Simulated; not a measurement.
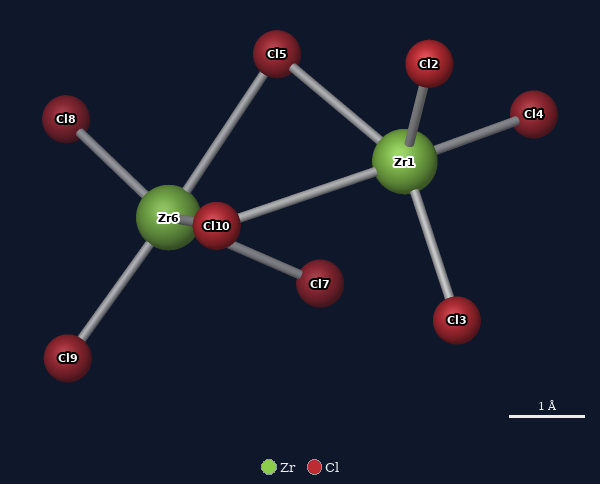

*The starting structure (ball-and-stick view, seen at a tilt; atoms are numbered from 1 in the order of the input). Sticks mark near contacts.*

Bond lengths as drawn: Cl–Zr 2.32 to 2.78 Å.

**Geometry relaxation of Zr$_{2}$Cl$_{8}$ (charge −1)**

The run: geometry relaxation of Zr$_{2}$Cl$_{8}$ (Zr2(Cl)8), charge −1, multiplicity 2. Method and program: UKS r2SCAN-D4/def2-SVP.

The geometry: r2SCAN-D4/def2-SVP start. Figures and captions count atoms from 1; the log counts them from 0 in places.

### Log
```
Functional definition: r2SCAN
  name "r2SCAN"
  cite "Furness, Kaplan, Ning, Perdew & Sun, J. Phys. Chem. Lett. 11, 8208 (2020) doi:10.1021/acs.jpclett.0c02405"
  cite "Furness, Kaplan, Ning, Perdew & Sun, J. Phys. Chem. Lett. 11, 9248 (2020) doi:10.1021/acs.jpclett.0c03077"
  parent r2scan
  parameter k0 = 0.174
  parameter k1 = 0.065
  parameter a1 = 4.9479
  exchange = r2scan_x(k0 = k0, k1 = k1, a1 = a1)
  correlation = r2scan_c
these checks for a lower state are left out or cut short: stability, starts, cluster_reference, orbital_swaps, neighbouring_geometries, increment
2116 factors; their error is unknown
mean field evaluation 1: about -102726.2382 eV, gradient 1.2e1 eV
mean field evaluation 2: about -102721.2635 eV, gradient 3.1e1 eV
mean field evaluation 4: about -102726.6091 eV, gradient 7.5e0 eV
mean field evaluation 8: about -102727.0017 eV, gradient 3.9e-1 eV
mean field evaluation 16: about -102726.8865 eV, gradient 1.2e-2 eV
mean field evaluation 32: about -102726.8865 eV, gradient 1.8e-5 eV
mean field -102726.88652387 eV, -3775.1434489678 hartree, gradient 5.7e-6 eV, S^2 0.753784; 0 other end points of the search recorded, 0 dependent functions left out
the calculation of the forces begins
reference -102726.88659066 eV, -3775.1434514223 hartree; 81, 80 occupied and 125, 126 virtual orbitals, 2116 factors
relax step   1: F+E_penalty+E_count = -102727.08130347 eV  Δ(F+E_penalty+E_count) = +0.000e0 eV  max|allowed force component| = 1.643e0 eV/Å  Δτ_max = 0.0000 Å  (26 SCF iters, accepted)
these checks for a lower state are left out or cut short: stability, starts, cluster_reference, orbital_swaps, neighbouring_geometries, increment
2116 factors; their error is unknown
mean field -102727.38494298 eV, -3775.1617655320 hartree, gradient 3.2e-6 eV, S^2 0.753433; 0 other end points of the search recorded, 0 dependent functions left out
[... from here on the field's lines of each further geometry are left out, up to the last ...]
relax step   2: F+E_penalty+E_count = -102727.56526493 eV  Δ(F+E_penalty+E_count) = -4.840e-1 eV  max|allowed force component| = 3.937e-1 eV/Å  Δτ_max = 0.1984 Å  (34 SCF iters, accepted)
relax step   3: F+E_penalty+E_count = -102727.56105333 eV  Δ(F+E_penalty+E_count) = +4.212e-3 eV  max|allowed force component| = 9.506e-1 eV/Å  Δτ_max = 0.1975 Å  (29 SCF iters, rejected (line search))
relax step   4: F+E_penalty+E_count = -102727.66161076 eV  Δ(F+E_penalty+E_count) = -9.635e-2 eV  max|allowed force component| = 2.751e-1 eV/Å  Δτ_max = 0.0962 Å  (22 SCF iters, accepted)
relax step   5: F+E_penalty+E_count = -102727.68905602 eV  Δ(F+E_penalty+E_count) = -2.745e-2 eV  max|allowed force component| = 5.993e-2 eV/Å  Δτ_max = 0.0995 Å  (22 SCF iters, accepted)
relax step   6: F+E_penalty+E_count = -102727.70314004 eV  Δ(F+E_penalty+E_count) = -1.408e-2 eV  max|allowed force component| = 5.423e-2 eV/Å  Δτ_max = 0.1498 Å  (26 SCF iters, accepted)
relax step   7: F+E_penalty+E_count = -102727.71105481 eV  Δ(F+E_penalty+E_count) = -7.915e-3 eV  max|allowed force component| = 1.283e-1 eV/Å  Δτ_max = 0.1998 Å  (29 SCF iters, accepted)
relax step   8: F+E_penalty+E_count = -102727.70783827 eV  Δ(F+E_penalty+E_count) = +3.217e-3 eV  max|allowed force component| = 2.247e-1 eV/Å  Δτ_max = 0.1999 Å  (29 SCF iters, rejected (line search))
relax step   9: F+E_penalty+E_count = -102727.71899226 eV  Δ(F+E_penalty+E_count) = -7.937e-3 eV  max|allowed force component| = 1.550e-2 eV/Å  Δτ_max = 0.0954 Å  (21 SCF iters, accepted)
relax step  10: F+E_penalty+E_count = -102727.71928154 eV  Δ(F+E_penalty+E_count) = -2.893e-4 eV  max|allowed force component| = 4.506e-2 eV/Å  Δτ_max = 0.0580 Å  (22 SCF iters, accepted)
the calculation of the forces begins
reference -102727.53427172 eV, -3775.1672532622 hartree; 81, 80 occupied and 125, 126 virtual orbitals, 2116 factors
relax step  11: F+E_penalty+E_count = -102727.71918363 eV  Δ(F+E_penalty+E_count) = +9.791e-5 eV  max|allowed force component| = 3.605e-2 eV/Å  Δτ_max = 0.0093 Å  (25 SCF iters, rejected (line search))
these checks for a lower state are left out or cut short: stability, starts, cluster_reference, orbital_swaps, neighbouring_geometries, increment
2116 factors; their error is unknown
mean field -102727.53437684 eV, -3775.1672571251 hartree, gradient 2.7e-6 eV, S^2 0.752760; 0 other end points of the search recorded, 0 dependent functions left out
the calculation of the forces begins
reference -102727.53444228 eV, -3775.1672595302 hartree; 81, 80 occupied and 125, 126 virtual orbitals, 2116 factors
relax step  12: F+E_penalty+E_count = -102727.71948302 eV  Δ(F+E_penalty+E_count) = -2.015e-4 eV  max|allowed force component| = 7.388e-3 eV/Å  Δτ_max = 0.0045 Å  (17 SCF iters, accepted)
```

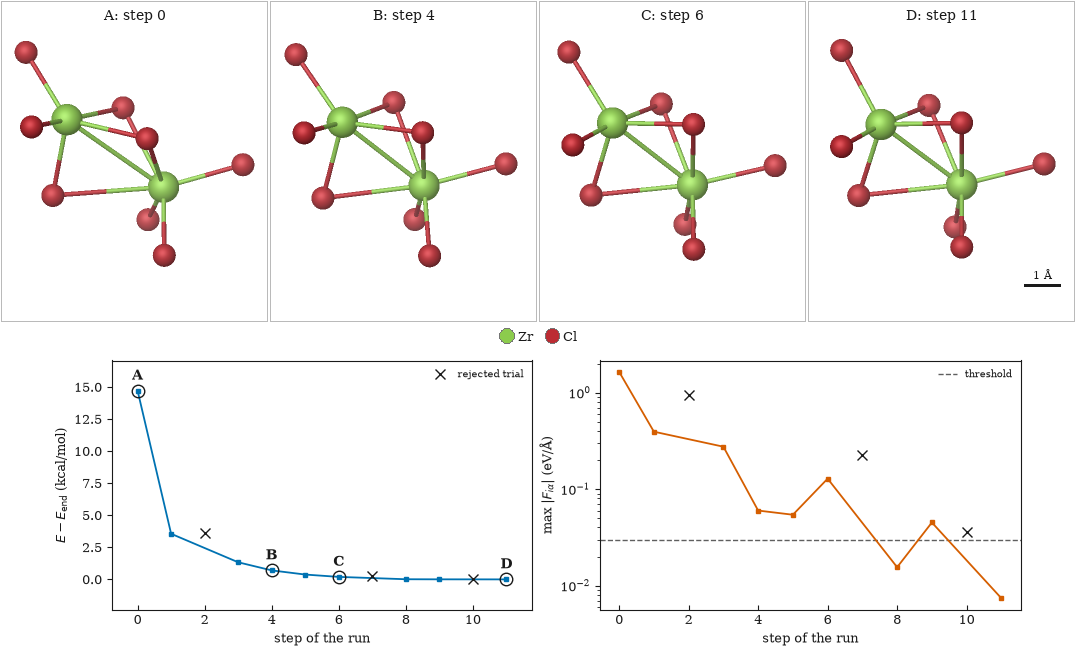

*Frames of the relaxation (ball-and-stick view, seen at a tilt) above the curves, on which the letters mark them (the first geometry is step 0 here and step 1 in the log).*

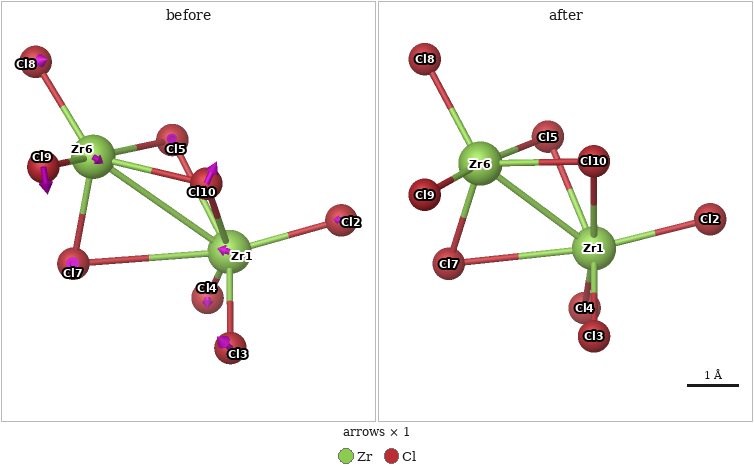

*Before (left) and after (right) the relaxation, at one scale (ball-and-stick view, seen at a tilt). The pink arrows give the displacements, at true length.*

After 11 geometry steps the energy has fallen by 14.7 kcal/mol. Largest force component: 1.6 eV/Å at the start, 0.0074 eV/Å at the end. The line search rejected the trial steps at points 2, 7, 10 (counted from 0) and went back. Cl9 moves most after the best rigid fit: 0.57 Å. By element the largest moves are Cl 0.57 Å, Zr 0.26 Å. Among the contacts that change: Zr1–Zr6 3.630 → 3.152 Å, Zr1–Cl7 3.160 → 2.912 Å, Zr1–Cl10 2.781 → 2.911 Å, Zr6–Cl7 2.374 → 2.446 Å. Among the angles that change: Cl7–Zr6–Cl10 96.0° → 116.8°, Cl8–Zr6–Cl10 137.5° → 118.9°, Zr1–Cl10–Zr6 87.1° → 71.5°. (Atoms are counted from 1 in the order of the input.)

```
Total energy: -102727.71954847 eV, -3775.1740620570 hartree
Atom 0 at    -0.874961    -0.504561    -1.092607 Å, force     0.000686    -0.000287    -0.001863 eV/Å
Atom 1 at    -3.196946    -0.035761    -1.393988 Å, force    -0.003456    -0.001170    -0.000231 eV/Å
Atom 2 at     0.158120     0.832744    -2.781067 Å, force    -0.000354     0.000534    -0.002539 eV/Å
Atom 3 at    -0.844698    -2.689298    -2.056172 Å, force    -0.000231    -0.002206    -0.001115 eV/Å
Atom 4 at    -1.040974    -1.262061     1.341510 Å, force     0.000444     0.001916    -0.001062 eV/Å
Atom 5 at     0.954622     0.534380     1.253947 Å, force     0.001021    -0.001095    -0.000745 eV/Å
Atom 6 at     1.872410    -1.091139    -0.326961 Å, force    -0.001453    -0.000865    -0.000655 eV/Å
Atom 7 at     1.115664     0.102561     3.608198 Å, force     0.002233    -0.000897     0.007388 eV/Å
Atom 8 at     2.703427     2.140827     1.010226 Å, force     0.001476     0.002116     0.002154 eV/Å
Atom 9 at    -0.846674     1.972286     0.436926 Å, force    -0.000365     0.001955    -0.001332 eV/Å
Dipole moment:     0.134836     0.058867     0.244203 e Å
Checks for a lower state left out: stability, starts, cluster_reference, orbital_swaps, neighbouring_geometries, increment
```

### Trajectory as extended XYZ (Å, eV, eV/Å), 12 frames, from step=1 to step=12
```
10
Properties=species:S:1:pos:R:3:forces:R:3 step=1 energy=-102727.08130
Zr   -1.0860   -0.4990   -1.2468    1.5058   0.7589   1.6430
Cl   -3.3438   -0.0270   -1.4694   -0.8633   0.1163  -0.0802
Cl   -0.0934    0.5588   -3.0818    0.2511   0.2137  -0.6382
Cl   -0.9287   -2.7361   -1.8698   -0.0917  -0.8805  -0.3849
Cl   -0.9851   -1.0708    1.2594   -0.4338  -0.3790   0.1895
Zr    1.1029    0.5527    1.4509   -0.8682  -0.2010  -0.5667
Cl    1.9339   -0.7487   -0.3521    0.3588  -0.6420  -0.7639
Cl    1.2886   -0.2118    3.6536    0.1053  -0.3757   0.9034
Cl    2.6215    2.3191    1.5514    0.6096   0.7665   0.0627
Cl   -0.5098    1.8628    0.1046   -0.5736   0.6229  -0.3648
10
Properties=species:S:1:pos:R:3:forces:R:3 step=2 energy=-102727.56526
Zr   -0.9442   -0.4475   -1.1179    0.2603  -0.0811  -0.1706
Cl   -3.2890   -0.0285   -1.4275    0.2835  -0.0012   0.1249
Cl   -0.0490    0.5645   -3.0997   -0.0290  -0.0333   0.0836
Cl   -0.9296   -2.7376   -1.8762    0.0051   0.2577   0.1158
Cl   -1.0741   -1.1564    1.3464    0.1476   0.2407   0.0865
Zr    1.0347    0.5373    1.3672   -0.3937  -0.0882  -0.3178
Cl    1.9550   -0.8308   -0.4434   -0.1318   0.0650   0.1541
Cl    1.2793   -0.2427    3.6490   -0.0272   0.0771  -0.2707
Cl    2.6195    2.3465    1.5349   -0.1687  -0.2145  -0.0950
Cl   -0.6025    1.9952    0.0672    0.0538  -0.2221   0.2892
10
Properties=species:S:1:pos:R:3:forces:R:3 step=3 energy=-102727.56105 accepted=F
Zr   -0.8199   -0.4147   -1.0421   -0.5404  -0.3803  -0.9506
Cl   -3.1523    0.0283   -1.3013   -0.0664  -0.0274  -0.0464
Cl    0.0652    0.5965   -3.0227   -0.0210   0.0965  -0.0626
Cl   -0.8174   -2.6946   -1.7829   -0.0537  -0.0221   0.0097
Cl   -1.1197   -1.1437    1.4078    0.1084   0.1731  -0.0970
Zr    0.9361    0.4933    1.2448    0.1489   0.2778   0.6578
Cl    1.9069   -0.8950   -0.5100    0.0196   0.0549   0.2566
Cl    1.1930   -0.2853    3.5093    0.1609   0.0988   0.0007
Cl    2.5261    2.2825    1.3731    0.0234  -0.0507  -0.0619
Cl   -0.7180    2.0328    0.1240    0.2203  -0.2206   0.2937
10
Properties=species:S:1:pos:R:3:forces:R:3 step=4 energy=-102727.66161
Zr   -0.8903   -0.4392   -1.1129    0.1917  -0.0326  -0.0986
Cl   -3.2224   -0.0064   -1.3771    0.0151   0.0067   0.0180
Cl   -0.0029    0.5807   -3.0851    0.0055   0.0533  -0.0168
Cl   -0.8850   -2.7196   -1.8436   -0.0153   0.0139   0.0251
Cl   -1.0830   -1.1229    1.3615    0.0136   0.0490   0.1026
Zr    0.9885    0.5189    1.3292   -0.2751  -0.0096  -0.1381
Cl    1.9181   -0.8599   -0.4478    0.0102  -0.0308   0.0316
Cl    1.2593   -0.2491    3.5930    0.0315   0.0174  -0.0141
Cl    2.5760    2.3089    1.4577    0.0041  -0.0330  -0.0608
Cl   -0.6583    1.9885    0.1252    0.0187  -0.0343   0.1511
10
Properties=species:S:1:pos:R:3:forces:R:3 step=5 energy=-102727.68906
Zr   -0.8557   -0.4430   -1.1229    0.0421  -0.0006   0.0511
Cl   -3.1864   -0.0098   -1.3898   -0.0318   0.0013  -0.0132
Cl    0.0325    0.6318   -3.0611    0.0177   0.0472  -0.0204
Cl   -0.8679   -2.7197   -1.8451   -0.0019  -0.0362  -0.0075
Cl   -1.1031   -1.1137    1.3812   -0.0085  -0.0060  -0.0100
Zr    0.9460    0.5137    1.3220   -0.0132   0.0599  -0.0348
Cl    1.8942   -0.8957   -0.4259    0.0011  -0.0214   0.0180
Cl    1.2800   -0.2298    3.5859   -0.0039   0.0145  -0.0060
Cl    2.5749    2.2735    1.3647   -0.0126  -0.0361  -0.0318
Cl   -0.7144    1.9927    0.1909    0.0110  -0.0226   0.0547
10
Properties=species:S:1:pos:R:3:forces:R:3 step=6 energy=-102727.70314
Zr   -0.8512   -0.4584   -1.1125   -0.0164   0.0013  -0.0085
Cl   -3.1814   -0.0315   -1.4164   -0.0124   0.0058   0.0015
Cl    0.0828    0.7154   -2.9738    0.0038   0.0053   0.0142
Cl   -0.8599   -2.7154   -1.8975    0.0096  -0.0098  -0.0108
Cl   -1.0934   -1.1483    1.3736   -0.0177  -0.0252   0.0050
Zr    0.9318    0.5309    1.3112    0.0531   0.0117  -0.0542
Cl    1.8676   -0.9587   -0.3822    0.0063  -0.0050   0.0105
Cl    1.2614   -0.1466    3.5931   -0.0298   0.0188   0.0186
Cl    2.6226    2.2230    1.2320   -0.0103  -0.0026  -0.0142
Cl   -0.7804    1.9897    0.2725    0.0138  -0.0003   0.0380
10
Properties=species:S:1:pos:R:3:forces:R:3 step=7 energy=-102727.71106
Zr   -0.8569   -0.4817   -1.0966   -0.0070   0.0029  -0.1283
Cl   -3.1846   -0.0538   -1.4386    0.0280   0.0132   0.0233
Cl    0.1481    0.8173   -2.8488   -0.0642  -0.0885   0.1166
Cl   -0.8435   -2.7061   -1.9792    0.0125   0.0565   0.0061
Cl   -1.0728   -1.2069    1.3625   -0.0127   0.0039  -0.0131
Zr    0.9288    0.5471    1.2884    0.1277   0.0198  -0.0702
Cl    1.8431   -1.0440   -0.3350   -0.0054   0.0302   0.0259
Cl    1.2043   -0.0205    3.6070   -0.0301   0.0388  -0.0202
Cl    2.6850    2.1609    1.0527   -0.0952  -0.0518   0.0324
Cl   -0.8516    1.9876    0.3877    0.0463  -0.0249   0.0273
10
Properties=species:S:1:pos:R:3:forces:R:3 step=8 energy=-102727.70784 accepted=F
Zr   -0.8941   -0.4960   -1.0941   -0.0038  -0.0421   0.0858
Cl   -3.2130   -0.0188   -1.3823   -0.0287   0.0154  -0.0037
Cl    0.1456    0.8117   -2.7879    0.0548   0.0825  -0.0955
Cl   -0.8546   -2.6850   -2.0356   -0.0192  -0.0535  -0.0430
Cl   -1.0350   -1.2707    1.3270    0.0546  -0.0175   0.0145
Zr    0.9928    0.5010    1.2272   -0.1828   0.0925   0.2247
Cl    1.9120   -1.0987   -0.3606    0.0305  -0.0433  -0.0072
Cl    1.0752    0.1321    3.6034    0.0357  -0.0339  -0.0794
Cl    2.6855    2.1700    1.0580    0.0794   0.0012  -0.0500
Cl   -0.8142    1.9544    0.4448   -0.0206  -0.0010  -0.0462
10
Properties=species:S:1:pos:R:3:forces:R:3 step=9 energy=-102727.71899
Zr   -0.8720   -0.4967   -1.0971    0.0053  -0.0037   0.0155
Cl   -3.1944   -0.0372   -1.4084   -0.0075   0.0056   0.0052
Cl    0.1486    0.8156   -2.8125   -0.0010   0.0023  -0.0019
Cl   -0.8490   -2.6975   -2.0242    0.0023  -0.0011  -0.0068
Cl   -1.0517   -1.2407    1.3474    0.0019  -0.0005  -0.0078
Zr    0.9512    0.5348    1.2635   -0.0036  -0.0017   0.0030
Cl    1.8678   -1.0695   -0.3373    0.0079  -0.0051  -0.0007
Cl    1.1480    0.0565    3.6076   -0.0078   0.0057  -0.0020
Cl    2.6895    2.1574    1.0462    0.0036  -0.0002  -0.0038
Cl   -0.8380    1.9772    0.4149   -0.0012  -0.0012  -0.0009
10
Properties=species:S:1:pos:R:3:forces:R:3 step=10 energy=-102727.71928
Zr   -0.8742   -0.5055   -1.0909   -0.0140  -0.0056  -0.0441
Cl   -3.1955   -0.0322   -1.3938    0.0027  -0.0075   0.0006
Cl    0.1579    0.8340   -2.7801   -0.0028  -0.0087   0.0118
Cl   -0.8439   -2.6909   -2.0566   -0.0006   0.0156   0.0070
Cl   -1.0415   -1.2643    1.3403    0.0069   0.0053   0.0063
Zr    0.9541    0.5347    1.2515    0.0047   0.0035   0.0451
Cl    1.8745   -1.0927   -0.3262   -0.0087   0.0038   0.0018
Cl    1.1151    0.1042    3.6091   -0.0015   0.0049  -0.0322
Cl    2.7042    2.1398    1.0076   -0.0044   0.0002   0.0009
Cl   -0.8506    1.9728    0.4390    0.0177  -0.0113   0.0029
10
Properties=species:S:1:pos:R:3:forces:R:3 step=11 energy=-102727.71918 accepted=F
Zr   -0.8780   -0.5047   -1.0965    0.0360   0.0168   0.0258
Cl   -3.2011   -0.0377   -1.3946    0.0034  -0.0008  -0.0005
Cl    0.1559    0.8313   -2.7863   -0.0057  -0.0055   0.0023
Cl   -0.8468   -2.6910   -2.0576   -0.0014   0.0058   0.0006
Cl   -1.0382   -1.2596    1.3379   -0.0124  -0.0087   0.0174
Zr    0.9580    0.5355    1.2591   -0.0261  -0.0143  -0.0360
Cl    1.8706   -1.0896   -0.3250    0.0096  -0.0008  -0.0074
Cl    1.1173    0.1010    3.6141    0.0001   0.0011  -0.0061
Cl    2.7050    2.1439    1.0142    0.0011  -0.0019   0.0054
Cl   -0.8427    1.9708    0.4346   -0.0046   0.0083  -0.0015
10
Properties=species:S:1:pos:R:3:forces:R:3 step=12 energy=-102727.71948
Zr   -0.8750   -0.5046   -1.0926    0.0007  -0.0003  -0.0019
Cl   -3.1969   -0.0358   -1.3940   -0.0035  -0.0012  -0.0002
Cl    0.1581    0.8327   -2.7811   -0.0004   0.0005  -0.0025
Cl   -0.8447   -2.6893   -2.0562   -0.0002  -0.0022  -0.0011
Cl   -1.0410   -1.2621    1.3415    0.0004   0.0019  -0.0011
Zr    0.9546    0.5344    1.2539    0.0010  -0.0011  -0.0007
Cl    1.8724   -1.0911   -0.3270   -0.0015  -0.0009  -0.0007
Cl    1.1157    0.1026    3.6082    0.0022  -0.0009   0.0074
Cl    2.7034    2.1408    1.0102    0.0015   0.0021   0.0022
Cl   -0.8467    1.9723    0.4369   -0.0004   0.0020  -0.0013
```

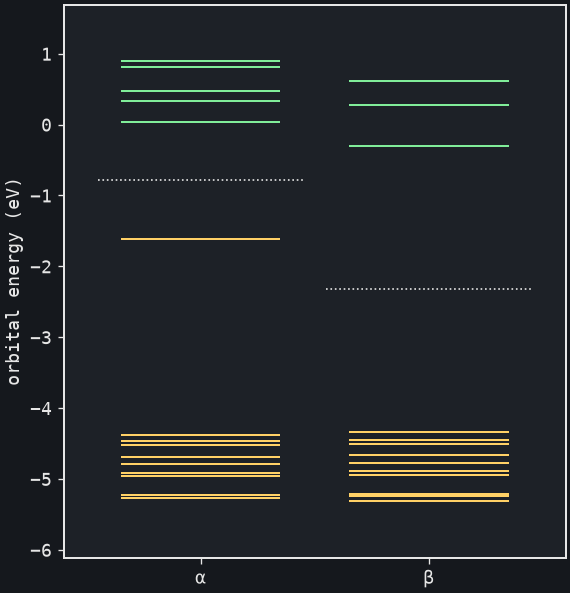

*Orbital energies near the frontier for α and β spins; the dotted line parts filled from empty levels, and levels within 0.02 eV of each other stand side by side.*

α: highest filled −1.61 eV, lowest empty 0.04 eV, 1.65 eV apart; β: highest filled −4.34 eV, lowest empty −0.30 eV, 4.04 eV apart.

The run was set up as follows.

### The input
```yaml
crystal:
  periodic: [false, false, false]
  atoms:
    - {symbol: Zr, position_ang: [-1.086006, -0.498972, -1.246836]}
    - {symbol: Cl, position_ang: [-3.343840, -0.026976, -1.469389]}
    - {symbol: Cl, position_ang: [-0.093435, 0.558831, -3.081793]}
    - {symbol: Cl, position_ang: [-0.928728, -2.736149, -1.869808]}
    - {symbol: Cl, position_ang: [-0.985075, -1.070774, 1.259366]}
    - {symbol: Zr, position_ang: [1.102893, 0.552676, 1.450928]}
    - {symbol: Cl, position_ang: [1.933882, -0.748701, -0.352109]}
    - {symbol: Cl, position_ang: [1.288639, -0.211790, 3.653645]}
    - {symbol: Cl, position_ang: [2.621476, 2.319067, 1.551447]}
    - {symbol: Cl, position_ang: [-0.509816, 1.862767, 0.104560]}
basis:
  gaussian: {orbitals: def2-SVP}
total_charge: -1
magnetization: {spin_polarized: true, initial_magnetization: 1}
hamiltonian: {xc: r2scan, dispersion: d4}
scf: {lower_state_search: "off"}
output: {orbitals: {seedname: orbitals}}
relax: {f_tol: 0.03, max_steps: 70}
```

Command:
```bash
dft run in.yaml --threads 2 --pin off --events-out ev --progress --plain --max-ram 32768MiB --backend cuda --devices 0, --max-vram 18GiB
```

### Summary

```tsv
quantity	value
outcome	converged
total energy	−102727.7195 eV
mean-field energy	−102727.5344 eV
dispersion energy	−0.1851 eV
⟨S²⟩	0.753
HOMO (either spin)	−1.61 eV
LUMO (either spin)	−0.30 eV
largest force (length of the vector) at the end	0.008 eV/Å
hardware	2 CPU threads and a GPU, shared host
wall time	60 s (CPU time 53 s)
peak memory	0.94 GiB
```

Hardware: one NVIDIA H100 GPU, with 2 threads of AMD EPYC 7R13. The machine and GPU were shared, and the program was a development build.
